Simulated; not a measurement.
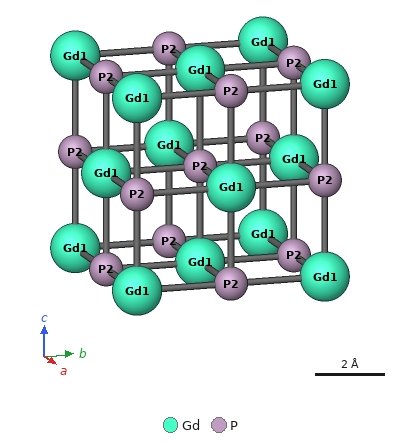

Fig. 1: The input geometry (ball-and-stick view of the cell 4 times as large as that of the calculation, set on its symmetry axes, seen slightly off an axis; atoms are numbered from 1 in the order of the input). Near neighbours in the crystal (not all of them lie inside the picture): Gd has 6 P at 2.87 Å; P has 6 Gd at 2.87 Å.

GdP: single-point calculation

GdP (2 atoms in the cell), computed with DFT LDA, scalar-relativistic, plane waves, PAW; levels and slopes on a dense k mesh at the converged density, spin-polarised.

The structure derives from a Materials Project entry. Figures and captions count atoms from 1; the log counts them from 0 in places.

Input file
```yaml
crystal:
  lattice:
    - [0.0, 2.86993752, 2.86993752]
    - [2.86993752, 0.0, 2.86993752]
    - [2.86993752, 2.86993752, 0.0]
  atoms:
    - { symbol: Gd, position: [0.0, 0.0, 0.0], spin: 7.0 }
    - { symbol: P, position: [0.5, 0.5, 0.5] }
basis:
  ecutwfc: 420
kpoints:
  mp_grid: { grid: [12, 12, 12] }
hamiltonian:
  xc: lda
scf:
  occupations: { method: gaussian, width: 0.05 }
output:
  forces: true
  eigenvalues: true
  eigenstates:
    nscf_kmesh: { grid: [34, 34, 34] }
    top_band: c6
    de_dk: true
    localisation: true
  stress: true
  populations: true
checkpoint:
  write: ck
  compress: false
  write_wavefunctions: false
  write_every: 100000
magnetization:
  spin_polarized: true
```

Run on 1 thread of Arm Neoverse V2, 24 GiB of memory available, shared host.

Launch command:
```bash
dft run input.yaml --threads 1 --pin off --max-ram 3072MiB --backend cpu --events-out ev --progress --plain --runs-dir out
```

Log
```
Gd: projections on atomic orbitals take those of the free atom [Kr 4d10] 4f7 5s2 5p6 5d1 6s2, of charge +0.00 (hamiltonian.pseudopotentials.projection_atoms); the dataset's partial waves leave at most 2.5e-4 of an orbital's norm unspanned inside its sphere
Engine: dft, aarch64-unknown-linux-gnu
Pseudopotentials: kind: paw
Pseudopotential: Gd, paw, valence charge 18, recommended cutoff 420 eV (normal), Gd.paw
Pseudopotential: P, paw, valence charge 5, recommended cutoff 420 eV (normal), P.paw
Functional definition: SPW92
  exchange = slater_x
  correlation = pw_c
Crystal: 2 atoms, lattice volume = 47.277 Å³
Basis set: ecut = 420 eV, 941 PW (Γ)
Bands: 19, of which v1, the nominal top of the filled ones, is band 12 counted from 1 (11 counted from 0)
Symmetry: 48 space group operations
Space group: Fm-3m (ITA 225), of the structure as read, at distance tolerance 3.6e-5 Å
Magnetic group: BNS 225.116 (UNI 1618), of the structure as read, at distance tolerance 3.6e-5 Å
k-points: 72 of 1728
Non-local potential: Gd, projectors of the file, l = 0: 3, l = 1: 2, l = 2: 2, l = 3: 3
Non-local potential: P, projectors of the file, l = 0: 2, l = 1: 2, l = 2: 2
PAW form: soft (Blöchl's): semilocal exchange-correlation on the pseudo side does not see the compensation charge
PAW frozen core: Gd, regenerated for the run's functional, and the local potential with it (the file was generated under x = pbe(κ = 0.804, μ = 0.2195149727645171), c = pbe(β = 0.06672455060314922))
PAW frozen core: P, regenerated for the run's functional, and the local potential with it (the file was generated under x = pbe(κ = 0.804, μ = 0.2195149727645171), c = pbe(β = 0.06672455060314922))
PAW one-centre angular grid: Gd, 590 points (default); XC on 64 Gauss nodes
PAW one-centre angular grid: P, 110 points (default); XC on 64 Gauss nodes
Initial density: superposition of atomic densities (chi_scale 0.1, normalization cell, long waves kept (reshape's long-wave potential 0.00 eV rms))
Starting moments: Σ|m| = 7 μB on 1 of 2 sites
Initial wavefunctions: pseudopotential atomic-orbital guess
Functional: x = slater, c = lda
iter 1 solved again at ethr=1.20e-3 eV; its pass at ethr=3.10e-3 eV (dr2=2.76e-1 eV) is discarded
SCF iter   1: F=—  HF=-9855.802507 eV  |F-HF|=—  |Δ(HF+E_count)|=         —  Δρ=2.56e-2 (↑1.76e-2 ↓2.56e-2)  dr2=2.76e-1  dr2_m=1.44e-1  M=6.983 μB ∫|m|=6.991 μB  β_m=0.30  ethr=1.20e-3  ⟨swp⟩=1.0  Hψ=16963  notcnv=0
Mixer restart at iter 1: flushing history
preconditioner: auto → none  [insulator: Δε(μ)=0.105 eV  Ē_g=11.044 eV  σ=0.050 eV  W_gap=0.85  n_scr=14 (ndim 8)  ℏωp=24.7 eV  f_vac=0.000  D(μ)=0.69/eV (n_scr^D=0)  ε∞_Penn≈6.0]
SCF iter   2: F=—  HF=-9855.836316 eV  |F-HF|=—  |Δ(HF+E_count)|=   3.38e-2  Δρ=1.97e-2 (↑1.24e-2 ↓1.97e-2)  dr2=8.52e-2  dr2_m=8.51e-2  M=6.982 μB ∫|m|=7.001 μB  β_m=0.61  ethr=1.20e-3  ⟨swp⟩=2.1  Hψ=4075  notcnv=0
preconditioner: auto → Kerker (q_TF=auto, 2.420 Å⁻¹)  [metal: Δε(μ)=0.031 eV  Ē_g=11.043 eV  σ=0.050 eV  W_gap=0.32  n_scr=14 (ndim 8)  ℏωp=24.7 eV  f_vac=0.000  D(μ)=0.34/eV (n_scr^D=0)]
spin=Collinear: Kerker preconditioning applied to the charge; magnetization (m = ρ↑ − ρ↓) channel mixes plain (no charge-response kernel on spin).
SCF iter   3: F=—  HF=-9855.996999 eV  |F-HF|=—  |Δ(HF+E_count)|=   1.61e-1  Δρ=8.02e-3 (↑3.13e-3 ↓8.02e-3)  dr2=1.77e-2  dr2_m=1.08e-2  M=6.982 μB ∫|m|=7.052 μB  β_m=0.81  ethr=3.70e-4  ⟨swp⟩=3.5  Hψ=6107  notcnv=0  defer=1
SCF iter   4: F=—  HF=-9856.054095 eV  |F-HF|=—  |Δ(HF+E_count)|=   5.71e-2  Δρ=1.44e-3 (↑1.43e-3 ↓1.44e-3)  dr2=3.67e-3  dr2_m=2.82e-4  M=6.985 μB ∫|m|=7.097 μB  β_m=0.90  ethr=7.70e-5  ⟨swp⟩=2.5  Hψ=5999  notcnv=0  defer=126
SCF iter   5: F=—  HF=-9856.054293 eV  |F-HF|=—  |Δ(HF+E_count)|=   1.98e-4  Δρ=1.52e-3 (↑1.52e-3 ↓7.62e-4)  dr2=2.90e-3  dr2_m=1.12e-4  M=6.986 μB ∫|m|=7.109 μB  β_m=0.73  ethr=1.60e-5  ⟨swp⟩=2.7  Hψ=5661  notcnv=0  defer=126
SCF iter   6: F=—  HF=-9856.052281 eV  |F-HF|=—  |Δ(HF+E_count)|=   2.01e-3  Δρ=2.70e-4 (↑2.70e-4 ↓2.35e-4)  dr2=1.38e-4  dr2_m=3.95e-6  M=6.986 μB ∫|m|=7.108 μB  β_m=0.86  ethr=1.26e-5  ⟨swp⟩=2.0  Hψ=5110  notcnv=0  defer=126
SCF iter   7: F=—  HF=-9856.052319 eV  |F-HF|=—  |Δ(HF+E_count)|=   3.76e-5  Δρ=1.51e-4 (↑6.83e-5 ↓1.51e-4)  dr2=1.47e-5  dr2_m=1.40e-6  M=6.985 μB ∫|m|=7.107 μB  β_m=0.93  ethr=6.00e-7  ⟨swp⟩=2.1  Hψ=4323  notcnv=0  defer=126
SCF iter   8: F=—  HF=-9856.052336 eV  |F-HF|=—  |Δ(HF+E_count)|=   1.67e-5  Δρ=3.54e-5 (↑1.44e-5 ↓3.54e-5)  dr2=9.22e-7  dr2_m=1.17e-7  M=6.985 μB ∫|m|=7.106 μB  β_m=0.97  ethr=6.39e-8  ⟨swp⟩=2.0  Hψ=4391  notcnv=0  defer=126
SCF iter   9: F=—  HF=-9856.052337 eV  |F-HF|=—  |Δ(HF+E_count)|=   1.36e-6  Δρ=4.42e-6 (↑4.40e-6 ↓4.42e-6)  dr2=2.04e-8  dr2_m=3.31e-9  M=6.985 μB ∫|m|=7.106 μB  β_m=0.98  ethr=4.01e-9  ⟨swp⟩=2.2  Hψ=4423  notcnv=0  defer=126
SCF iter  10: F=—  HF=-9856.052337 eV  |F-HF|=—  |Δ(HF+E_count)|=  5.06e-10  Δρ=1.90e-6 (↑7.21e-7 ↓1.90e-6)  dr2=1.17e-9  dr2_m=5.31e-10  M=6.985 μB ∫|m|=7.106 μB  β_m=0.99  ethr=8.87e-11  ⟨swp⟩=2.4  Hψ=4464  notcnv=0  defer=126
SCF iter  11: F=—  HF=-9856.052337 eV  |F-HF|=—  |Δ(HF+E_count)|=   4.09e-9  Δρ=2.30e-7 (↑1.24e-7 ↓2.30e-7)  dr2=3.62e-11  dr2_m=3.56e-12  M=6.985 μB ∫|m|=7.106 μB  β_m=1.00  ethr=5.10e-12  ⟨swp⟩=2.0  Hψ=4381  notcnv=0  defer=126
SCF iter  12: F=—  HF=-9856.052337 eV  |F-HF|=—  |Δ(HF+E_count)|=  4.73e-11  Δρ=2.74e-8 (↑2.09e-8 ↓2.74e-8)  dr2=9.42e-13  dr2_m=3.82e-14  M=6.985 μB ∫|m|=7.106 μB  β_m=1.00  ethr=1.00e-12  ⟨swp⟩=2.1  Hψ=4382  notcnv=0  defer=126
SCF iter  13: F=-9856.052337 eV  HF=-9856.052337 eV  |F-HF|=1.82e-12  |Δ(HF+E_count)|=  7.28e-12  Δρ=1.47e-8 (↑6.87e-9 ↓1.47e-8)  dr2=1.77e-13  dr2_m=1.09e-14  M=6.985 μB ∫|m|=7.106 μB  ethr=1.00e-12  ⟨swp⟩=6.2  Hψ=13799  notcnv=0
SCF 1 converged in 13 iterations: F = -9856.052337 eV  dr2 = 1.77e-13
  greatest PAW one-centre occupation: 0.997 electrons in one spin orbital (limit 2), on the Gd atom at site 0 (counted from 0), in its partial waves of l = 0
```

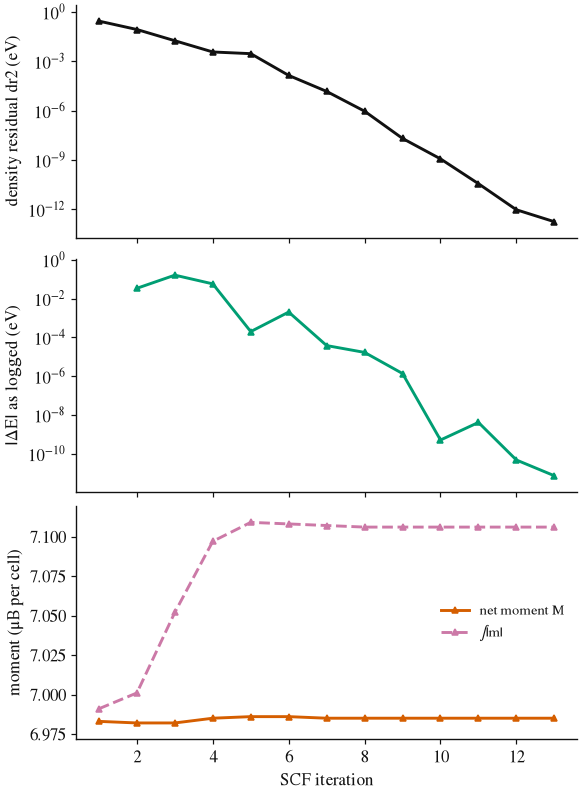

Fig. 2: Convergence of the self-consistent field: density residual dr2, size of the energy change and magnetic moment against the SCF iteration. The residual falls at every step. The net moment stays at 7.0 μB per cell.

```
NSCF: frozen V_eff on 1059 k-points
SCF converged after 13 iterations
Magnetization: 6.9854 μB (14.9927 up, 8.0073 down)
Absolute magnetization: 7.1060 μB (∫|ρ↑−ρ↓|, with the PAW one-centre terms)
Spin contamination: 0.0253 ħ² per cell (⟨S²⟩ above its minimum at these occupations)
Per-site moments (μB) at R_I (Å): [(6.920304650514171, 1.183849227), (-0.05868369625513195, 1.183849227)]
Free energy (F): -9856.052337 eV
Harris-Foulkes:  -9856.052337 eV  (|F-HF|=1.82e-12)
Internal energy: -9856.052101 eV  (E = F + TS)
E sigma→0 (E₀):  -9856.052219 eV
Entropy (-TS):   -0.000236 eV (-0.118 meV/atom)
Fermi energy:    10.731164 eV
--- Per-component energies (eV) ---
  E_band       = -22.287305
  E_kinetic    = 473.842889
  E_local      = -2264.185881  (includes V_loc(G=0)·N_el)
  E_nonlocal   = 331.096726
  E_hartree    = 934.358768
  E_xc         = -293.283509
  E_vxc        = -314.337641  (∫ρ·V_xc dr)
  E_paw        = -6786.124454  (= ΣΔE_a)
  E_vpaw       = -117.420958  (= ΣTr[D̂ρ^β])
  E_aug_tail   = 0.000003  (compensation charges beyond the density's cutoff)
  E_ewald      = -2253.153029
  E_core_change = 1.396385  (= ΣΔE_core)
  E_smearing   = -0.000236  (= −TS)
  E_closure    = -0.000000  (closes the sum)
  Σ components = -9856.052337   (vs F -9856.052337, Δ=0.00e0)
--- Forces (eV/Å), atoms counted from 1 ---
  atom   1  Gd    -0.00000000     0.00000000     0.00000000
  atom   2  P      0.00000000     0.00000000     0.00000000
  max |Σ_I F_I| component: 2.48e-30 eV/Å
--- Stress (GPa, compression-positive) ---
       -5.740523       0.000000      -0.000000
       -0.000000      -5.740523       0.000000
        0.000000      -0.000000      -5.740523
  P = ⅓ Tr σ = -5.7405 GPa (-57.405 kbar)
--- Band table (eV; the first three rows and the last of 144) ---
  k-point 0 ↑: bands = ["-33.7203", "-11.0648", "-11.0648", "-11.0648", "0.4848", "6.6132", "6.6132", "6.6132", "6.6680", "6.7540", "6.7540", "6.7540", "11.3859", "11.3859", "11.3859", "11.9455", "11.9455", "11.9455", "12.7395"]
  k-point 1 ↑: bands = ["-33.7194", "-11.0856", "-11.0668", "-11.0668", "0.5742", "6.6091", "6.6189", "6.6189", "6.6703", "6.7497", "6.7497", "6.7542", "10.6401", "10.8548", "10.8548", "12.1283", "12.1283", "12.3042", "13.3363"]
  k-point 2 ↑: bands = ["-33.7168", "-11.1415", "-11.0722", "-11.0722", "0.8284", "6.5977", "6.6356", "6.6356", "6.6767", "6.7383", "6.7383", "6.7547", "9.5437", "10.1162", "10.1162", "12.4852", "12.4852", "12.5906", "14.4486"]
  k-point 71 ↓: bands = ["-30.7940", "-9.1195", "-9.1195", "-9.0415", "1.8008", "8.5222", "8.8988", "8.8988", "11.5450", "11.5450", "11.6713", "11.6713", "11.7094", "11.7206", "11.8141", "14.1836", "14.1836", "15.3145", "16.6744"]
--- Löwdin populations: 2 sites ---
  site symbol       q [e]    m [muB]
     0     Gd     17.6226     7.0703
     1      P      5.3397    -0.0873
  spilling = 0.001639 (of n_electrons = 23.000000)
--- Fermi surface from the table of eigenstates, both spin states counted (twice the sheets' area in a run without spin) ---
  How far the three rows differ hints at the mesh's error and does not bound it.
  reading                E - E_F (eV)   area (Å⁻²)  resistivity times mean free path along x, y, z (Ω·m²), under one mean free path over the surface
  by tetrahedra               -0.0425        4.033  7.5806e-15  7.5806e-15  7.5806e-15
  by the states' slopes       -0.0488        4.149  7.3686e-15  7.3686e-15  7.3686e-15
  on every second point       -0.0300        3.713  8.2331e-15  8.2331e-15  8.2331e-15
```

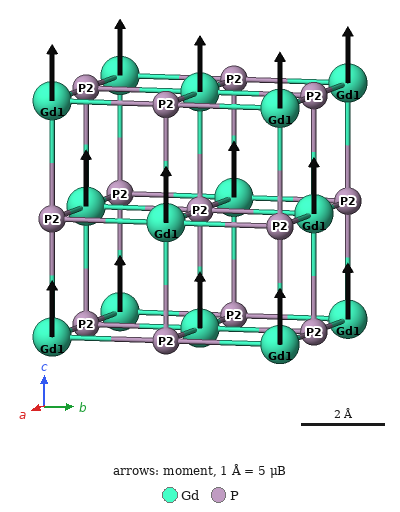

Fig. 3: Magnetic moments of the sites as black arrows (ball-and-stick view of the cell 4 times as large as that of the calculation, set on its symmetry axes, seen at an oblique angle; atoms are numbered from 1 in the order of the input); small moments hardly show. The run is collinear, so the axis drawn is arbitrary. Site moments: Gd1 (6.92 μB); P2 (−0.06 μB). They are counted near the atoms and needn't add up to the moment of the cell.

Summary

```json
{"quantity": "outcome", "value": "converged"}
{"quantity": "space group (tolerance 0.01 Å)", "value": "Fm-3m (225)"}
{"quantity": "electrons treated", "value": "23"}
{"quantity": "free energy", "value": "−9856.0523 eV"}
{"quantity": "Fermi energy", "value": "10.731 eV"}
{"quantity": "net moment of the cell", "value": "6.99 μB"}
{"quantity": "integrated absolute moment", "value": "7.11 μB"}
{"quantity": "pressure", "value": "−5.74 GPa"}
{"quantity": "largest force (length of the vector)", "value": "under 0.001 eV/Å"}
{"quantity": "wall time", "value": "60 s"}
{"quantity": "peak memory", "value": "0.97 GiB"}
```

Remarks

The cell is under a tension of 5.7 GPa at this level, so it is not at its equilibrium volume.
